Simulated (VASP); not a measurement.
# Bands of CdSe along high-symmetry lines

CdSe, cubic, space group F4̄3m (No. 216), a = 6.050 Å. These bands were taken from a PBE calculation by VASP (a plane-wave cutoff of 300 eV and 6 × 6 × 6 k-points). Dots are the computed points. Zero is the top of the valence band.

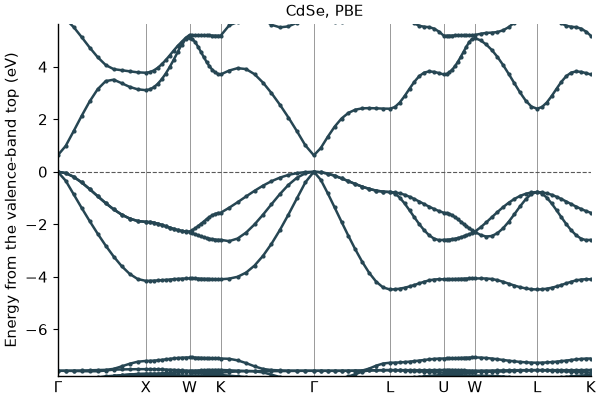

Both band edges lie at Γ on this path. The smallest gap on the path, 0.62 eV, is a vertical one to within 0.01 eV. The uppermost set of filled bands, three in number, spans 4.5 eV on these lines. Gaps from PBE tend to fall short of measured ones, often by a third or more. Spin–orbit coupling isn't included.

Cost of the run (VASP, SCF and bands, PBE, CdSe, 2 atoms, k-mesh 6×6×6, cutoff 300 eV): 3.2 s of wall time on 8 MPI ranks of AMD EPYC 9R45 (Zen 5), shared host.
